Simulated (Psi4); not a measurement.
# CH3NS (SMILES NC=S): HF/aug-cc-pVDZ

Aim: the vertical ionisation energy of CH3NS at HF/aug-cc-pVDZ, from 2 runs. The job is set up through a Python script.

The calculation is run with Psi4 1.11.

2 further runs of the same task are left out: 2 set aside as unsound or not needed.

**What is known from experiment.**

**Q: What are the rotational constants in the ground state?**
A: Millimeter-wave absorption of the vapour at room temperature and about 10 Pa gives A₀ = 61754.8024 ± 0.0081, B₀ = 6101.80024 ± 0.00014 and C₀ = 5549.82889 ± 0.00013 MHz for the parent isotopologue [1]. The uncertainties are one standard deviation, and the constants refer to the A-reduction; the S-reduction moves B and C by about 0.03 MHz, far more than their errors [1]. Zero-point motion separates these constants from equilibrium ones by up to roughly 1%, so a calculated geometry needs a vibrational correction before a finer comparison.

**Q: How do isotopic substitution and vibrational excitation change them?**
A: Samples of natural abundance gave A₀, B₀ and C₀ as follows: 61632.104, 5952.38931 and 5424.98705 MHz for ³⁴S; 60002.038, 6085.09318 and 5521.38188 MHz for ¹³C; 61319.746, 5919.64877 and 5395.37815 MHz for ¹⁵N [1]. Their uncertainties are below 0.1 MHz in A₀ and below 0.001 MHz in B₀ and C₀ [1].
For the parent species, A, B and C are 61118.626, 6098.12788 and 5552.46610 MHz in v₁₂ = 1, and 61890.776, 6101.04527 and 5544.50067 MHz in v₉ = 1 [1]. These two states were fitted with Coriolis coupling between them [1], so their constants depend on how that coupling is modelled. The ground-state set is therefore the cleaner test of a computed structure.

**Q: What is known of the dipole moment?**
A: The component along the a axis is 3.99 ± 0.02 D, a value quoted from earlier work, which found the b-component to be weak [1].

**Q: Where are the infrared bands?**
A: In solid argon at 3 K the strongest bands lie at 3519.4, 3402.2, 1597.6, 1432.0, 1287.6 and 393.1 cm⁻¹ [2]. By position, the upper two are the antisymmetric and symmetric NH₂ stretches. All six are observed band positions in a host, not harmonic frequencies of the free molecule.

**Q: Which bands from the same experiments belong to another molecule?**
A: UV irradiation of the matrix produces new bands, assigned to four conformers of the thiolimine tautomer, HN=CH–SH [2]. They should not be set beside a calculation on thioformamide. In the labels below, the first letter gives the S–H orientation and the second the N–H orientation (c for s-cis, t for s-trans).
The CN torsion is placed at 940.0 cm⁻¹ for cc and 912.7 cm⁻¹ for tc [2]. The N–H bend is placed at 1162.2 cm⁻¹ for cc, at 1171.8 and 1173.2 cm⁻¹ for ct, and at 1176.9 cm⁻¹ for tt [2]. Four further bands, at 1346.2 (ct), 1349.3 (cc), 1352.7 (tc) and 1358.0 cm⁻¹ (tt), are described as C–H stretches [2], though their position is that of a C–H bend. The conformers were told apart by their response to the irradiation wavelength and with the help of computed spectra [2], so the closely spaced bands are not an independent check on such calculations.

Sources

[1] "Millimeter- and submillimeter-wave spectroscopy of thioformamide and interstellar search toward Sgr B2(N)" (2020, arXiv:2009.07592)
[2] "Characterization of the Simplest Thiolimine: The Higher Energy Tautomer of Thioformamide" (2021, doi:10.1002/chem.202005188)

The runs below aren't set against these values.

## Step 1: Starting point

CH3NS: 6 atoms, total charge 0, spin state singlet. As SMILES, `NC=S`. The coordinates come from a PBE0-D4/def2-TZVP relaxation. This is one conformer, not always the lowest.

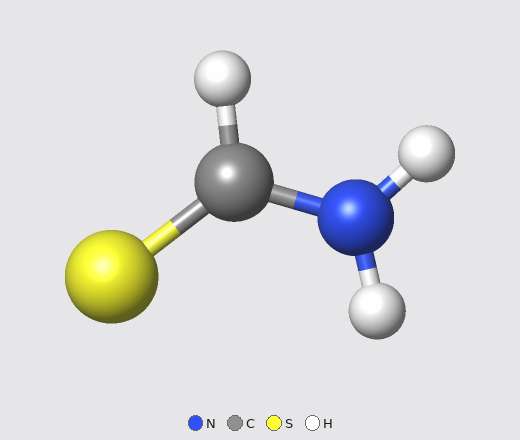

Viewed from a chosen angle; nitrogen blue, carbon grey, sulfur yellow, hydrogen white.

## Step 2: The energy at HF/aug-cc-pVDZ

job.py reads:

```python
import psi4

psi4.set_memory('1600 MB')
psi4.set_num_threads(1)
psi4.set_output_file('psi4.out', False)

geom = psi4.geometry("""
N     -0.636300    -0.048520    -0.353380
C      0.513110     0.141070     0.297200
S      1.569440    -1.020450     0.735440
H     -0.905950    -0.983900    -0.612500
H     -1.239950     0.718840    -0.591650
H      0.699650     1.192950     0.524900
symmetry c1
""")

psi4.set_options({
    'basis': 'aug-cc-pVDZ',
    'puream': True,
    'e_convergence': 1e-09,
    'd_convergence': 1e-08,
    'scf_type': 'pk',
})

e_tot, wfn = psi4.energy('scf', molecule=geom, return_wfn=True)
psi4.oeprop(wfn, 'LOWDIN_CHARGES', 'QUADRUPOLE', 'WIBERG_LOWDIN_INDICES', title='SCF')
print(f'total energy {e_tot:.8f} hartree = {e_tot * 27.211386:.5f} eV')
```

On the command line:

```sh
python job.py
```

psi4.out:

```text
[...]
  Running in c1 symmetry.
[...]
  Nuclear repulsion =   95.091829902267335
[...]
  Multiplicity = 1
[...]
  Nalpha       = 16
  Nbeta        = 16
[...]
    Number of basis functions: 100
[...]
   @RHF iter   1:  -491.53196655052278   -4.28549e-01   3.61110e-03 DIIS/ADIIS
[...]
   @RHF iter  13:  -491.60787682035323   -2.38742e-12   2.92344e-09 DIIS
[...]
    Orbital Energies [Eh]
    ---------------------
    Doubly Occupied:
       1A    -91.910945     2A    -15.628689     3A    -11.358539
       4A     -8.915061     5A     -6.597395     6A     -6.594782
       7A     -6.593431     8A     -1.279114     9A     -1.014434
      10A     -0.834403    11A     -0.758438    12A     -0.656587
      13A     -0.541991    14A     -0.517767    15A     -0.345690
      16A     -0.331907
[...]
  @RHF Final Energy:  -491.60787682035323
   => Energetics <=
    Nuclear Repulsion Energy =             95.0918299022673352
    One-Electron Energy =                -865.6410683103748624
    Two-Electron Energy =                 278.9413615877542725
    Total Energy =                       -491.6078768203532263
[...]
 Multipole Moments:
 ------------------------------------------------------------------------------------
     Multipole            Electronic (a.u.)      Nuclear  (a.u.)        Total (a.u.)
 ------------------------------------------------------------------------------------
 L = 1.  Multiply by 2.5417464519 to convert [e a0] to [Debye]
 Dipole X            :          1.9588686           -3.4496468           -1.4907783
 Dipole Y            :         -1.3047188            2.2693041            0.9645852
 Dipole Z            :          0.9141889           -1.6134354           -0.6992465
 Magnitude           :                                                    1.9083475
 L = 2.  Multiply by 1.3450342976 to convert [e a0^2] to [Debye ang]
 Quadrupole XX       :       -129.0255118          111.5975642          -17.4279477
 Quadrupole XY       :         48.3471522          -49.4045549           -1.0574027
[...]
```

On the terminal:

```text
total energy -491.60787682 hartree = -13377.33170 eV
```

Run time: 7.2 s. Hardware: 1 thread of Intel Xeon at 2.70GHz, shared host; peak memory 0.46 GiB.

## Step 3: The doublet cation: energy and gradient at UHF/aug-cc-pVDZ

ch3ns.xyz reads:

```xyz
6
CH3NS
N     -0.636300    -0.048520    -0.353380
C      0.513110     0.141070     0.297200
S      1.569440    -1.020450     0.735440
H     -0.905950    -0.983900    -0.612500
H     -1.239950     0.718840    -0.591650
H      0.699650     1.192950     0.524900
```

job.py reads:

```python
import psi4

psi4.set_memory(1600000000)
psi4.set_num_threads(1)
psi4.set_output_file('psi4.out', False)

with open('ch3ns.xyz') as f:
    atoms = ''.join(f.readlines()[2:])
m = psi4.geometry('1 2\n' + atoms + 'symmetry c1')

psi4.set_options({
    'reference': 'uhf',
    'puream': True,
    'e_convergence': 1e-09,
    'd_convergence': 1e-08,
    'scf_type': 'pk',
    'maxiter': 100,
})

E, wfn = psi4.gradient('hf/aug-cc-pVDZ', molecule=m, return_wfn=True)
psi4.oeprop(wfn, 'DIPOLE', 'WIBERG_LOWDIN_INDICES', 'QUADRUPOLE')
print('gradient / Eh bohr^-1')
print(E.np.round(6))
print(f'energy = {wfn.energy():.10f} Eh')
```

On the command line:

```sh
python job.py
```

psi4.out, cut to the lines that bear on the results:

```text
[...]
  Running in c1 symmetry.
[...]
  Nuclear repulsion =   95.091829902267335
[...]
  Multiplicity = 2
[...]
  Nalpha       = 16
  Nbeta        = 15
[...]
    Number of basis functions: 100
[...]
   @UHF iter   1:  -491.23676627961174   -1.33349e-01   3.61407e-03 ADIIS/DIIS
[...]
   @UHF iter  18:  -491.33269474051554   -2.09184e-11   8.39375e-09 DIIS
[...]
   @S^2 Observed:                7.665472415E-01
[...]
  @UHF Final Energy:  -491.33269474051554
   => Energetics <=
    Nuclear Repulsion Energy =             95.0918299022673352
    One-Electron Energy =                -856.6754432741307710
    Two-Electron Energy =                 270.2509186313478722
    Total Energy =                       -491.3326947405155352
  UHF NO Occupations:
  HONO-2 :   14  A 1.9976233
  HONO-1 :   15  A 1.9945659
[...]
  -Total Gradient:
     Atom            X                  Y                   Z
    ------   -----------------  -----------------  -----------------
       1       -0.040053165676     0.008017416611    -0.020914989894
       2        0.075344899975    -0.034720299051     0.037003829483
       3       -0.027826291601     0.025318821253    -0.012176499095
       4        0.004028837006    -0.007234449016     0.001337997034
       5       -0.003386472230     0.002323417268    -0.001579040415
       6       -0.008107807483     0.006295092938    -0.003671297113
[...]
 Multipole Moments:
 ------------------------------------------------------------------------------------
     Multipole            Electronic (a.u.)      Nuclear  (a.u.)        Total (a.u.)
 ------------------------------------------------------------------------------------
 L = 1.  Multiply by 2.5417464519 to convert [e a0] to [Debye]
 Dipole X            :          2.4904160           -3.4496468           -0.9592309
 Dipole Y            :         -1.5722592            2.2693041            0.6970448
 Dipole Z            :          1.1726003           -1.6134354           -0.4408351
 Magnitude           :                                                    1.2650419
 L = 2.  Multiply by 1.3450342976 to convert [e a0^2] to [Debye ang]
 Quadrupole XX       :       -122.1639464          111.5975642          -10.5663823
 Quadrupole XY       :         47.2894363          -49.4045549           -2.1151186
[...]
```

The script printed:

```text
gradient / Eh bohr^-1
[[-0.040053  0.008017 -0.020915]
 [ 0.075345 -0.03472   0.037004]
 [-0.027826  0.025319 -0.012176]
 [ 0.004029 -0.007234  0.001338]
 [-0.003386  0.002323 -0.001579]
 [-0.008108  0.006295 -0.003671]]
energy = -491.3326947405 Eh
```

Run time: 18 s. Hardware: 1 thread of Intel Xeon at 2.70GHz, shared host; peak memory 0.46 GiB.

## Step 4: Summary of results

At HF/aug-cc-pVDZ:

| quantity | value |
| --- | --- |
| singlet CH3NS: total energy | -491.60788 Eh |
| singlet CH3NS: dipole moment | 4.85 D |
| singlet CH3NS: HOMO energy | -9.03 eV |
| singlet CH3NS: LUMO energy | 0.63 eV |
| singlet CH3NS: HOMO–LUMO gap | 9.66 eV |
| doublet cation: total energy | -491.33269 Eh |
| doublet cation: HOMO energy (highest over α and β) | -16.65 eV |
| doublet cation: LUMO energy (lowest over α and β) | -6.20 eV |
| doublet cation: ⟨S²⟩ | 0.767 |
| doublet cation: largest force on an atom | 4.671 eV/Å |
| vertical ionisation energy (to the doublet cation) | 7.488 eV |

Removing an electron at fixed nuclei costs 7.49 eV (173 kcal/mol). The negative HOMO energy of the first species, 9.03 eV, lies 1.54 eV above that difference.
